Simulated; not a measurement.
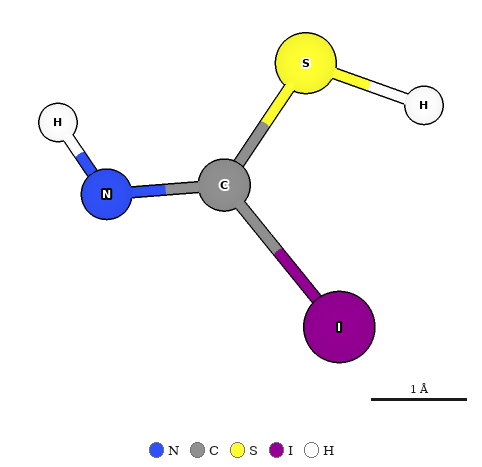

*The starting structure (ball-and-stick view, seen at a tilt).*

Bond lengths as drawn: C–I 2.12 Å, C–N 1.25 Å, C–S 1.76 Å, H–N 1.02 Å and H–S 1.34 Å.

## Molecular dynamics of CH$_{2}$INS (part 1 of 2)

System: CH$_{2}$INS.
Method: RKS r2SCAN/def2-SVP.

The geometry comes from this level: PBE0-D4/def2-TZVP. Figures and captions count atoms from 1; the log counts them from 0 in places.

### The input
```yaml
crystal:
  periodic: [false, false, false]
  atoms:
    - {symbol: N, position_ang: [1.065476, -1.052556, -0.067516]}
    - {symbol: C, position_ang: [0.089384, -0.279466, -0.138463]}
    - {symbol: S, position_ang: [-0.100125, 1.224650, 0.757600]}
    - {symbol: I, position_ang: [-1.502641, -0.788511, -1.443522]}
    - {symbol: H, position_ang: [1.787802, -0.738451, 0.580451]}
    - {symbol: H, position_ang: [-1.297796, 1.570335, 0.265352]}
basis:
  gaussian: {orbitals: def2-SVP}
hamiltonian: {xc: {name: r2SCAN}}
md: {timestep: 2 fs, n_steps: 50, ensemble: nvt_nose_hoover, temperature: 1500, initial_velocities: maxwell_boltzmann, seed: 663}
```

Machine: 2 threads of AMD EPYC, 23 GiB of memory available, shared host.

Launch command:
```bash
dft run in.yaml --threads 2 --pin off --events-out ev --progress --plain --max-ram 4352MiB
```

### Output
```
Functional definition: r2SCAN
  name "r2SCAN"
  cite "Furness, Kaplan, Ning, Perdew & Sun, J. Phys. Chem. Lett. 11, 8208 (2020) doi:10.1021/acs.jpclett.0c02405"
  cite "Furness, Kaplan, Ning, Perdew & Sun, J. Phys. Chem. Lett. 11, 9248 (2020) doi:10.1021/acs.jpclett.0c03077"
  parent r2scan
  parameter k0 = 0.174
  parameter k1 = 0.065
  parameter a1 = 4.9479
  exchange = r2scan_x(k0 = k0, k1 = k1, a1 = a1)
  correlation = r2scan_c
967 factors; their error is unknown
mean field evaluation 1: about -21483.5107 eV, gradient 5.6e1 eV
mean field evaluation 2: about -21410.2742 eV, gradient 1.4e2 eV
mean field evaluation 4: about -21489.5784 eV, gradient 2.1e1 eV
mean field evaluation 8: about -21490.7381 eV, gradient 8.1e-2 eV
mean field evaluation 16: about -21490.6955 eV, gradient 1.4e-5 eV
mean field -21490.69547845 eV, -789.7684919164 hartree, gradient 1.4e-5 eV, S^2 0.000000; 0 other end points of the search recorded, 0 dependent functions left out
the calculation of the forces begins
reference -21490.69548555 eV, -789.7684921775 hartree; 28, 28 occupied and 54, 54 virtual orbitals, 967 factors
md step     0: t =     0.00 fs  T =  1500.0 K  F+E_penalty+E_count = -21490.69547845 eV  E_kin = 0.775560 eV  conserved = -21489.91991846 eV  (28 SCF iters)
these checks for a lower state are left out or cut short: starts, cluster_reference, orbital_swaps, neighbouring_geometries, increment
967 factors; their error is unknown
mean field -21490.38695606 eV, -789.7571539277 hartree, gradient 1.3e-5 eV, S^2 0.000000; 0 other end points of the search recorded, 0 dependent functions left out
the calculation of the forces begins
reference -21490.38696332 eV, -789.7571541944 hartree; 28, 28 occupied and 54, 54 virtual orbitals, 967 factors
md step     1: t =     2.00 fs  T =  1063.0 K  F+E_penalty+E_count = -21490.38695606 eV  E_kin = 0.549591 eV  conserved = -21489.83738103 eV  (30 SCF iters)
[... from here on the SCF iterations and repeated set-up lines of each step are left out, up to the last step ...]
md step     2: t =     4.00 fs  T =   790.9 K  F+E_penalty+E_count = -21490.23756049 eV  E_kin = 0.408903 eV  conserved = -21489.82878851 eV  (32 SCF iters)
md step     3: t =     6.00 fs  T =   999.8 K  F+E_penalty+E_count = -21490.39866719 eV  E_kin = 0.516947 eV  conserved = -21489.88213247 eV  (30 SCF iters)
md step     4: t =     8.00 fs  T =   820.5 K  F+E_penalty+E_count = -21490.28762703 eV  E_kin = 0.424226 eV  conserved = -21489.86422927 eV  (30 SCF iters)
md step     5: t =    10.00 fs  T =   522.6 K  F+E_penalty+E_count = -21490.06424025 eV  E_kin = 0.270223 eV  conserved = -21489.79527516 eV  (31 SCF iters)
md step     6: t =    12.00 fs  T =   652.1 K  F+E_penalty+E_count = -21490.18780210 eV  E_kin = 0.337157 eV  conserved = -21489.85244142 eV  (30 SCF iters)
md step     7: t =    14.00 fs  T =   613.6 K  F+E_penalty+E_count = -21490.15599116 eV  E_kin = 0.317249 eV  conserved = -21489.84126664 eV  (31 SCF iters)
md step     8: t =    16.00 fs  T =   405.7 K  F+E_penalty+E_count = -21489.99709893 eV  E_kin = 0.209785 eV  conserved = -21489.79054749 eV  (32 SCF iters)
md step     9: t =    18.00 fs  T =   832.3 K  F+E_penalty+E_count = -21490.30463607 eV  E_kin = 0.430349 eV  conserved = -21489.87857929 eV  (31 SCF iters)
md step    10: t =    20.00 fs  T =   771.9 K  F+E_penalty+E_count = -21490.27126470 eV  E_kin = 0.399090 eV  conserved = -21489.87798743 eV  (31 SCF iters)
md step    11: t =    22.00 fs  T =   449.7 K  F+E_penalty+E_count = -21490.00425575 eV  E_kin = 0.232508 eV  conserved = -21489.77884303 eV  (31 SCF iters)
md step    12: t =    24.00 fs  T =   861.9 K  F+E_penalty+E_count = -21490.33991076 eV  E_kin = 0.445612 eV  conserved = -21489.90297291 eV  (31 SCF iters)
md step    13: t =    26.00 fs  T =   673.2 K  F+E_penalty+E_count = -21490.15342599 eV  E_kin = 0.348068 eV  conserved = -21489.81602128 eV  (32 SCF iters)
md step    14: t =    28.00 fs  T =   565.1 K  F+E_penalty+E_count = -21490.09831199 eV  E_kin = 0.292205 eV  conserved = -21489.81852283 eV  (31 SCF iters)
md step    15: t =    30.00 fs  T =   676.4 K  F+E_penalty+E_count = -21490.14540106 eV  E_kin = 0.349732 eV  conserved = -21489.81001436 eV  (31 SCF iters)
md step    16: t =    32.00 fs  T =   953.0 K  F+E_penalty+E_count = -21490.35903537 eV  E_kin = 0.492753 eV  conserved = -21489.88335648 eV  (31 SCF iters)
md step    17: t =    34.00 fs  T =   599.0 K  F+E_penalty+E_count = -21490.01970886 eV  E_kin = 0.309718 eV  conserved = -21489.72979989 eV  (31 SCF iters)
md step    18: t =    36.00 fs  T =  1172.4 K  F+E_penalty+E_count = -21490.48787960 eV  E_kin = 0.606171 eV  conserved = -21489.90487270 eV  (29 SCF iters)
md step    19: t =    38.00 fs  T =   970.9 K  F+E_penalty+E_count = -21490.29829818 eV  E_kin = 0.501984 eV  conserved = -21489.82367240 eV  (30 SCF iters)
md step    20: t =    40.00 fs  T =   782.7 K  F+E_penalty+E_count = -21490.18910433 eV  E_kin = 0.404685 eV  conserved = -21489.81535947 eV  (31 SCF iters)
md step    21: t =    42.00 fs  T =   970.0 K  F+E_penalty+E_count = -21490.31834422 eV  E_kin = 0.501543 eV  conserved = -21489.85151733 eV  (30 SCF iters)
md step    22: t =    44.00 fs  T =  1023.3 K  F+E_penalty+E_count = -21490.36157196 eV  E_kin = 0.529113 eV  conserved = -21489.87164839 eV  (30 SCF iters)
md step    23: t =    46.00 fs  T =   657.3 K  F+E_penalty+E_count = -21490.06710656 eV  E_kin = 0.339845 eV  conserved = -21489.77036476 eV  (32 SCF iters)
md step    24: t =    48.00 fs  T =   768.4 K  F+E_penalty+E_count = -21490.20387800 eV  E_kin = 0.397279 eV  conserved = -21489.85321281 eV  (31 SCF iters)
md step    25: t =    50.00 fs  T =   700.5 K  F+E_penalty+E_count = -21490.15889002 eV  E_kin = 0.362163 eV  conserved = -21489.84713550 eV  (32 SCF iters)
md step    26: t =    52.00 fs  T =   216.1 K  F+E_penalty+E_count = -21489.82111780 eV  E_kin = 0.111738 eV  conserved = -21489.76226786 eV  (32 SCF iters)
md step    27: t =    54.00 fs  T =   590.7 K  F+E_penalty+E_count = -21490.10545143 eV  E_kin = 0.305434 eV  conserved = -21489.85526536 eV  (31 SCF iters)
md step    28: t =    56.00 fs  T =   738.6 K  F+E_penalty+E_count = -21490.18612453 eV  E_kin = 0.381894 eV  conserved = -21489.86355537 eV  (31 SCF iters)
md step    29: t =    58.00 fs  T =   532.1 K  F+E_penalty+E_count = -21489.98460062 eV  E_kin = 0.275102 eV  conserved = -21489.77288566 eV  (30 SCF iters)
md step    30: t =    60.00 fs  T =   919.2 K  F+E_penalty+E_count = -21490.30545191 eV  E_kin = 0.475252 eV  conserved = -21489.89846060 eV  (31 SCF iters)
md step    31: t =    62.00 fs  T =   921.3 K  F+E_penalty+E_count = -21490.23647880 eV  E_kin = 0.476331 eV  conserved = -21489.83479097 eV  (32 SCF iters)
md step    32: t =    64.00 fs  T =   857.3 K  F+E_penalty+E_count = -21490.17641281 eV  E_kin = 0.443240 eV  conserved = -21489.81417964 eV  (30 SCF iters)
md step    33: t =    66.00 fs  T =  1063.9 K  F+E_penalty+E_count = -21490.27236325 eV  E_kin = 0.550092 eV  conserved = -21489.81037553 eV  (30 SCF iters)
md step    34: t =    68.00 fs  T =  1439.1 K  F+E_penalty+E_count = -21490.54558052 eV  E_kin = 0.744070 eV  conserved = -21489.89908025 eV  (32 SCF iters)
md step    35: t =    70.00 fs  T =   837.3 K  F+E_penalty+E_count = -21490.04415744 eV  E_kin = 0.432905 eV  conserved = -21489.71755332 eV  (31 SCF iters)
md step    36: t =    72.00 fs  T =  1253.2 K  F+E_penalty+E_count = -21490.43163528 eV  E_kin = 0.647944 eV  conserved = -21489.89823637 eV  (31 SCF iters)
md step    37: t =    74.00 fs  T =  1082.2 K  F+E_penalty+E_count = -21490.25651317 eV  E_kin = 0.559533 eV  conserved = -21489.82090595 eV  (30 SCF iters)
md step    38: t =    76.00 fs  T =   900.6 K  F+E_penalty+E_count = -21490.15016626 eV  E_kin = 0.465672 eV  conserved = -21489.81655873 eV  (32 SCF iters)
md step    39: t =    78.00 fs  T =  1003.3 K  F+E_penalty+E_count = -21490.21626714 eV  E_kin = 0.518724 eV  conserved = -21489.83763000 eV  (30 SCF iters)
md step    40: t =    80.00 fs  T =  1209.3 K  F+E_penalty+E_count = -21490.35511536 eV  E_kin = 0.625277 eV  conserved = -21489.87946108 eV  (30 SCF iters)
md step    41: t =    82.00 fs  T =   800.4 K  F+E_penalty+E_count = -21490.04405595 eV  E_kin = 0.413824 eV  conserved = -21489.78867324 eV  (31 SCF iters)
md step    42: t =    84.00 fs  T =   895.4 K  F+E_penalty+E_count = -21490.15370864 eV  E_kin = 0.462952 eV  conserved = -21489.85683791 eV  (31 SCF iters)
md step    43: t =    86.00 fs  T =  1140.8 K  F+E_penalty+E_count = -21490.29235368 eV  E_kin = 0.589817 eV  conserved = -21489.87800985 eV  (32 SCF iters)
md step    44: t =    88.00 fs  T =   586.9 K  F+E_penalty+E_count = -21489.88483691 eV  E_kin = 0.303449 eV  conserved = -21489.76497806 eV  (32 SCF iters)
md step    45: t =    90.00 fs  T =   703.3 K  F+E_penalty+E_count = -21490.02438309 eV  E_kin = 0.363620 eV  conserved = -21489.85059591 eV  (31 SCF iters)
md step    46: t =    92.00 fs  T =   807.9 K  F+E_penalty+E_count = -21490.07069181 eV  E_kin = 0.417735 eV  conserved = -21489.85029908 eV  (31 SCF iters)
md step    47: t =    94.00 fs  T =   644.1 K  F+E_penalty+E_count = -21489.94794637 eV  E_kin = 0.333042 eV  conserved = -21489.81963216 eV  (31 SCF iters)
md step    48: t =    96.00 fs  T =   799.3 K  F+E_penalty+E_count = -21490.08819332 eV  E_kin = 0.413295 eV  conserved = -21489.88715419 eV  (31 SCF iters)
md step    49: t =    98.00 fs  T =  1011.6 K  F+E_penalty+E_count = -21490.17903984 eV  E_kin = 0.523028 eV  conserved = -21489.87790445 eV  (31 SCF iters)
these checks for a lower state are left out or cut short: starts, cluster_reference, orbital_swaps, neighbouring_geometries, increment
967 factors; their error is unknown
mean field -21489.99371400 eV, -789.7427025487 hartree, gradient 2.4e-5 eV, S^2 0.000000; 0 other end points of the search recorded, 0 dependent functions left out
the calculation of the forces begins
reference -21489.99372152 eV, -789.7427028249 hartree; 28, 28 occupied and 54, 54 virtual orbitals, 967 factors
967 factors; their error is unknown
mean field evaluation 416: about -21490.0371 eV, gradient 3.5e-1 eV
mean field -21489.99371400 eV, -789.7427025487 hartree, gradient 2.5e-5 eV, S^2 0.000000; 1 other end points of the search recorded, 0 dependent functions left out
the calculation of the forces begins
reference -21489.99372152 eV, -789.7427028249 hartree; 28, 28 occupied and 54, 54 virtual orbitals, 967 factors
md step    50: t =   100.00 fs  T =   778.5 K  F+E_penalty+E_count = -21489.99371400 eV  E_kin = 0.402532 eV  conserved = -21489.82274937 eV  (31 SCF iters)
```

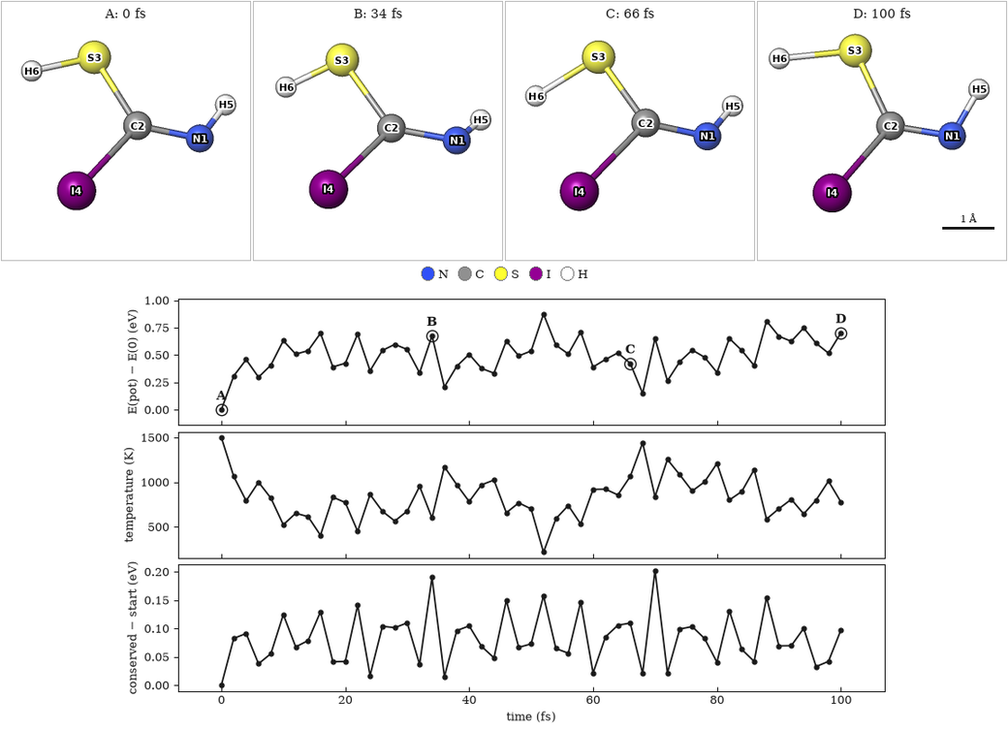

*Frames of the molecular dynamics (ball-and-stick, seen at an oblique angle) above the curves, on which the letters mark them.*

The trajectory kept here has 51 frames over 100 fs. The temperature starts at 1500 K, ranges from 216 to 1500 K and averages 863 K over the second half. The potential energy ends 0.702 eV above its first value. The conserved quantity stays within 0.2 eV. After an unweighted best fit of the last frame on the first, the root-mean-square displacement is 0.20 Å.

Run time: the run behind this (6 atoms in its input) took 43 s of wall time on 2 threads of AMD EPYC 9B45. The machine was shared, so the time is rough. The program was a development build.
